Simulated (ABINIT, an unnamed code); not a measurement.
# YbAs (Fm-3m): phonons by linear response

How does YbAs (Fm-3m) vibrate, and is this structure a minimum?

Main program and level: ABINIT 10.8.3; DFT PBEsol, scalar-relativistic, plane waves, PseudoDojo norm-conserving, 4f in core pseudopotentials (the lanthanide files made for PBE).

### Step 1. Starting point

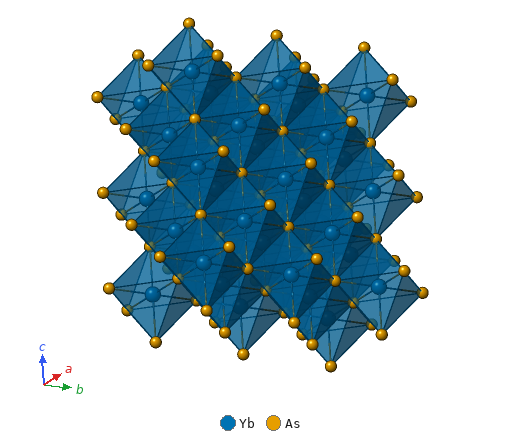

Start, viewed from a free direction; ytterbium blue, arsenic orange. 1×2×2 cells are drawn. This picture shows the conventional cell, with its axes. Some periodic images of atoms are drawn too.

### Step 2. A first look

A first run with smearing and empty bands tells whether the crystal has a gap, which decides between fixed occupations and smearing later on.

Contents of probe.abi:

```
# ground state
tolvrs 1.0d-08
prtden 1
prtwf 1

# basis, mesh and filling
ecut 38.0
ixc -116133
ngkpt 6 6 6
nshiftk 1
shiftk 0.0 0.0 0.0
istwfk *1
occopt 7
tsmear 0.005
nband 20
nstep 100
diemac 9.0
prtebands 0
prtgsr 0

# cell and atoms
acell 7.61388502 7.61388502 7.61388502
rprim 
    0.0 0.7071067812 0.7071067812
    0.7071067812 0.0 0.7071067812
    0.7071067812 0.7071067812 0.0
ntypat 2
znucl 70 33
natom 2
typat 1 2
xred 
    0.0 0.0 0.0
    0.5 0.5 0.5
pp_dirpath "./pseudo"
pseudos "Yb.upf, As.upf"
```

Run with:

```bash
$ OMP_NUM_THREADS=1 mpirun -n 4 abinit probe.abi > probe.log
```

Numbers of over 12 decimals in the logs are rounded to 6 here.

probe.abo, the main output file:

```text
[banners, grids, parts of the stress and lines that vanish by symmetry left out]
- input  file    -> probe.abi
- output file    -> probe.abo
- root for input  files -> probei
[...]
Symmetries : space group Fm -3 m (#225); Bravais cF (face-center cubic)
[...]
mpw =        3515          nfft =       91125          nkpt =          16
[...]
== DATASET  1 ==================================================================
[...]
cutoff_energies: {ecut:  38.0, pawecutdg:  -1.0, }
[...]
ETOT  1  -151.86815270601    -1.519E+02 1.517E+00 7.448E+01
 ETOT  2  -152.51701253600    -6.489E-01 1.611E-02 7.257E-01
 ETOT  3  -152.51720192067    -1.894E-04 1.243E-03 9.628E-02
 ETOT  4  -152.51721958705    -1.767E-05 1.850E-03 2.147E-03
 ETOT  5  -152.51721974595    -1.589E-07 3.128E-04 3.584E-04
 ETOT  6  -152.51721977188    -2.593E-08 4.372E-04 1.013E-04
 ETOT  7  -152.51721978171    -9.831E-09 7.546E-05 1.016E-08
 ETOT  8  -152.51721978172    -7.162E-12 1.106E-04 3.502E-10
 At SCF step    8       vres2   =  3.50E-10 < tolvrs=  1.00E-08 =>converged.
[...]
sigma(1 1)=  1.12862863E-04  sigma(3 2)=  0.00000000E+00
  sigma(2 2)=  1.12862863E-04  sigma(3 1)=  0.00000000E+00
  sigma(3 3)=  1.12862863E-04  sigma(2 1)=  0.00000000E+00
[...]
convergence: {deltae: -7.162E-12, res2:  3.502E-10, residm:  1.106E-04, diffor: null, }
etotal    :  -1.52517220E+02
[...]
sigma(1 1)=  1.12862863E-04  sigma(3 2)=  0.00000000E+00
  sigma(2 2)=  1.12862863E-04  sigma(3 1)=  0.00000000E+00
  sigma(3 3)=  1.12862863E-04  sigma(2 1)=  0.00000000E+00
[...]
- sigma(1 1)=  3.32054007E+00  sigma(3 2)=  0.00000000E+00
- sigma(2 2)=  3.32054007E+00  sigma(3 1)=  0.00000000E+00
- sigma(3 3)=  3.32054007E+00  sigma(2 1)=  0.00000000E+00
[...]
fcart     -0.0000000000E+00 -0.0000000000E+00 -0.0000000000E+00
           strten      1.1286286287E-04  1.1286286287E-04  1.1286286287E-04
================================================================================

[key lines of the parts left out:]
pressure_GPa:  -3.3205E+00
```

It took 14 s on 4 MPI ranks of AMD EPYC 7R43, shared host.

This step gave:

| Item | Value |
| --- | --- |
| volume per atom | 23.12 Å³ |
| pressure | -3.321 GPa |
| gap on the k-mesh | 0 eV |

No gap opens on this mesh, so smearing is kept; the printed pressure holds the stress of the finite basis too.

### Step 3. Relaxing the cell and atoms

The harmonic expansion needs vanishing forces, and a free crystal bears no stress, so cell and atoms are brought to rest. Stress is more sensitive to the basis than forces are: the last 3 Ha under the cutoff are smoothed with ecutsm, and the cutoff is raised above that of the later runs.

Contents of relax.abi:

```
# relaxation
ionmov 2
optcell 2
dilatmx 1.08
ntime 40
tolmxf 1.0d-05
tolvrs 1.0d-14
prtwf 0
prtden 0
chksymtnons 0

# basis, mesh and filling
ecut 47.0
ecutsm 3.0
ixc -116133
ngkpt 8 8 8
nshiftk 1
shiftk 0.0 0.0 0.0
istwfk *1
occopt 7
tsmear 0.01
nband 20
nstep 100
diemac 1000000.0
prtebands 0
prtgsr 0

# cell and atoms
acell 7.61388502 7.61388502 7.61388502
rprim 
    0.0 0.7071067812 0.7071067812
    0.7071067812 0.0 0.7071067812
    0.7071067812 0.7071067812 0.0
ntypat 2
znucl 70 33
natom 2
typat 1 2
xred 
    0.0 0.0 0.0
    0.5 0.5 0.5
pp_dirpath "./pseudo"
pseudos "Yb.upf, As.upf"
```

Run with:

```bash
$ OMP_NUM_THREADS=1 mpirun -n 4 abinit relax.abi > relax.log
```

relax.abo, the main output file:

```text
[banners, grids, parts of the stress and lines that vanish by symmetry left out]
- input  file    -> relax.abi
- output file    -> relax.abo
- root for input  files -> relaxi
[...]
Symmetries : space group Fm -3 m (#225); Bravais cF (face-center cubic)
[...]
mpw =        6077          nfft =      157464          nkpt =          29
[...]
== DATASET  1 ==================================================================
[...]
cutoff_energies: {ecut:  47.0, pawecutdg:  -1.0, }
[...]
ETOT  1  -151.71259811469    -1.517E+02 1.474E+00 7.415E+01
 ETOT  2  -152.51443038260    -8.018E-01 1.470E-02 4.949E+01
 ETOT  3  -152.51790251225    -3.472E-03 5.227E-03 7.706E-01
 ETOT  4  -152.51796522638    -6.271E-05 3.195E-03 7.925E-03
 ETOT  5  -152.51796537964    -1.533E-07 3.130E-03 4.378E-03
[...]
At SCF step   11       vres2   =  1.36E-15 < tolvrs=  1.00E-14 =>converged.
[...]
sigma(1 1)=  8.94628254E-05  sigma(3 2)=  0.00000000E+00
  sigma(2 2)=  8.94628254E-05  sigma(3 1)=  0.00000000E+00
  sigma(3 3)=  8.94628254E-05  sigma(2 1)=  0.00000000E+00
[...]
convergence: {deltae: -9.521E-12, res2:  1.361E-15, residm:  1.465E-04, diffor: null, }
etotal    :  -1.52517966E+02
[...]
ETOT  1  -152.51589842702    -1.525E+02 3.604E+00 3.642E+01
[...]
At SCF step   10       vres2   =  5.46E-16 < tolvrs=  1.00E-14 =>converged.
[...]
sigma(1 1)=  6.78554908E-05  sigma(3 2)=  0.00000000E+00
  sigma(2 2)=  6.78554908E-05  sigma(3 1)=  0.00000000E+00
  sigma(3 3)=  6.78554908E-05  sigma(2 1)=  0.00000000E+00
[...]
convergence: {deltae:  2.075E-12, res2:  5.457E-16, residm:  8.232E+00, diffor: null, }
etotal    :  -1.52518163E+02
[...]
ETOT  1  -152.49795274704    -1.525E+02 8.485E+00 3.321E+02
[...]
At SCF step   10       vres2   =  4.89E-15 < tolvrs=  1.00E-14 =>converged.
[...]
sigma(1 1)= -2.67668685E-06  sigma(3 2)=  0.00000000E+00
  sigma(2 2)= -2.67668685E-06  sigma(3 1)=  0.00000000E+00
  sigma(3 3)= -2.67668685E-06  sigma(2 1)=  0.00000000E+00
[...]
convergence: {deltae:  6.509E-12, res2:  4.886E-15, residm:  1.027E+00, diffor: null, }
etotal    :  -1.52518414E+02
[...]
ETOT  1  -152.51838602557    -1.525E+02 4.950E-03 4.626E-01
[...]
ETOT  8  -152.51841419788     1.091E-11 4.504E-03 2.048E-13
 ETOT  9  -152.51841419788     8.527E-13 7.136E-04 1.044E-15
 At SCF step    9       vres2   =  1.04E-15 < tolvrs=  1.00E-14 =>converged.
[...]
sigma(1 1)=  7.27890057E-08  sigma(3 2)=  0.00000000E+00
  sigma(2 2)=  7.27890057E-08  sigma(3 1)=  0.00000000E+00
  sigma(3 3)=  7.27890057E-08  sigma(2 1)=  0.00000000E+00
[...]
convergence: {deltae:  8.527E-13, res2:  1.044E-15, residm:  7.136E-04, diffor: null, }
etotal    :  -1.52518414E+02
[...]
At Broyd/MD step   4, gradients are converged :
[...]
sigma(1 1)=  7.27890057E-08  sigma(3 2)=  0.00000000E+00
  sigma(2 2)=  7.27890057E-08  sigma(3 1)=  0.00000000E+00
  sigma(3 3)=  7.27890057E-08  sigma(2 1)=  0.00000000E+00
[...]
- sigma(1 1)=  2.14152648E-03  sigma(3 2)=  0.00000000E+00
- sigma(2 2)=  2.14152648E-03  sigma(3 1)=  0.00000000E+00
- sigma(3 3)=  2.14152648E-03  sigma(2 1)=  0.00000000E+00
[...]
fcart     -0.0000000000E+00 -0.0000000000E+00 -0.0000000000E+00
           strten      7.2789005739E-08  7.2789005743E-08  7.2789005743E-08
================================================================================

[key lines of the parts left out:]
pressure_GPa:  -2.1415E-03
Total energy (etotal) [Ha]= -1.52518414197876E+02
```

Run time: 3.1 min. Hardware: 4 MPI ranks.

Relaxation path:

```csv
step,energy less that of the first step (eV),largest force (eV/Å),volume (Å³)
1,0.0000,0.0000,46.25
2,-0.0054,0.0000,45.88
3,-0.0122,0.0000,44.76
4,-0.0122,0.0000,44.80
```

```csv
"conventional cell, symmetrised",before,after,change
a (Å),5.698,5.638,-1.1 %
b (Å),5.698,5.638,-1.1 %
c (Å),5.698,5.638,-1.1 %
volume (Å³/atom),23.12,22.40,-3.1 %
```

The relaxed structure:

```cif
data_structure
_symmetry_space_group_name_H-M 'P 1'
_symmetry_Int_Tables_number 1
_cell_length_a 3.9866
_cell_length_b 3.9866
_cell_length_c 3.9866
_cell_angle_alpha 60.000
_cell_angle_beta 60.000
_cell_angle_gamma 60.000
_cell_volume 44.80
loop_
_atom_site_label
_atom_site_type_symbol
_atom_site_fract_x
_atom_site_fract_y
_atom_site_fract_z
_atom_site_occupancy
Yb1 Yb 0.00000 0.00000 0.00000 1
As2 As 0.50000 0.50000 0.50000 1
```

Numbers from this step:

| Quantity | Value |
| --- | --- |
| volume per atom | 22.40 Å³ |
| pressure | -0.002142 GPa |

The volume changes by -3.1 % in this run and stands -3.1 % from the first cell.

### Step 4. Self-consistent run for the response

First-order wavefunctions inherit every error of the ground state, hence the very tight tolvrs. Smearing stays on, as the first look found no gap above 0.3 eV.

Contents of gs.abi:

```
# ground state
tolvrs 1.0d-16
prtden 1
prtwf 1

# basis, mesh and filling
ecut 38.0
ixc -116133
ngkpt 8 8 8
nshiftk 1
shiftk 0.0 0.0 0.0
istwfk *1
occopt 7
tsmear 0.01
nband 20
nstep 100
diemac 1000000.0
prtebands 0
prtgsr 0

# cell and atoms
acell 7.533659294 7.533659294 7.533659294
rprim 
    0.0 0.7071067812 0.7071067812
    0.7071067812 0.0 0.7071067812
    0.7071067812 0.7071067812 0.0
ntypat 2
znucl 70 33
natom 2
typat 1 2
xred 
    0.0 0.0 0.0
    0.5 0.5 0.5
pp_dirpath "./pseudo"
pseudos "Yb.upf, As.upf"
```

Run with:

```bash
$ OMP_NUM_THREADS=1 mpirun -n 4 abinit gs.abi > gs.log
```

gs.abo, the main output file:

```text
[banners, grids, parts of the stress and lines that vanish by symmetry left out]
- input  file    -> gs.abi
- output file    -> gs.abo
- root for input  files -> gsi
[...]
Symmetries : space group Fm -3 m (#225); Bravais cF (face-center cubic)
[...]
mpw =        3404          nfft =       91125          nkpt =          29
[...]
== DATASET  1 ==================================================================
[...]
cutoff_energies: {ecut:  38.0, pawecutdg:  -1.0, }
[...]
ETOT  1  -151.92028886694    -1.519E+02 1.465E+00 6.587E+01
 ETOT  2  -152.51787372324    -5.976E-01 1.500E-02 1.808E+00
 ETOT  3  -152.51801049928    -1.368E-04 4.065E-03 4.571E-01
 ETOT  4  -152.51805967847    -4.918E-05 4.402E-03 1.229E-03
 ETOT  5  -152.51805978889    -1.104E-07 2.368E-03 2.031E-05
[...]
ETOT 11  -152.51805979082     7.134E-12 3.797E-04 1.163E-16
 ETOT 12  -152.51805979082    -6.821E-13 4.734E-04 1.478E-18
 At SCF step   12       vres2   =  1.48E-18 < tolvrs=  1.00E-16 =>converged.
[...]
sigma(1 1)=  2.82392268E-05  sigma(3 2)=  0.00000000E+00
  sigma(2 2)=  2.82392268E-05  sigma(3 1)=  0.00000000E+00
  sigma(3 3)=  2.82392268E-05  sigma(2 1)=  0.00000000E+00
[...]
convergence: {deltae: -6.821E-13, res2:  1.478E-18, residm:  4.734E-04, diffor: null, }
etotal    :  -1.52518060E+02
[...]
sigma(1 1)=  2.82392268E-05  sigma(3 2)=  0.00000000E+00
  sigma(2 2)=  2.82392268E-05  sigma(3 1)=  0.00000000E+00
  sigma(3 3)=  2.82392268E-05  sigma(2 1)=  0.00000000E+00
[...]
- sigma(1 1)=  8.30826737E-01  sigma(3 2)=  0.00000000E+00
- sigma(2 2)=  8.30826737E-01  sigma(3 1)=  0.00000000E+00
- sigma(3 3)=  8.30826737E-01  sigma(2 1)=  0.00000000E+00
[...]
fcart     -0.0000000000E+00 -0.0000000000E+00 -0.0000000000E+00
           strten      2.8239226828E-05  2.8239226828E-05  2.8239226828E-05
================================================================================

[key lines of the parts left out:]
pressure_GPa:  -8.3083E-01
```

It took 32 s on 4 MPI ranks; 2.1 min of CPU time.

Read from the output:

* pressure: -0.8308 GPa

The cell stands at -0.83 GPa: the relaxation ran with a smoothed and higher cutoff, and the difference is a stress of the finite basis.

(Continued in part 2 of 4.)

[Host names and launcher messages were left out of these logs when they were recorded.]

[Logs are printed without paths, hosts, clocks, repeated set-up lines and the standing remarks that a program may print on its own settings, such as how far it seeks lower states.]

[Hosts, paths, dates, database ids (printed as entryN), source tags and the programs' standing remarks are cut or masked in the printed files.]
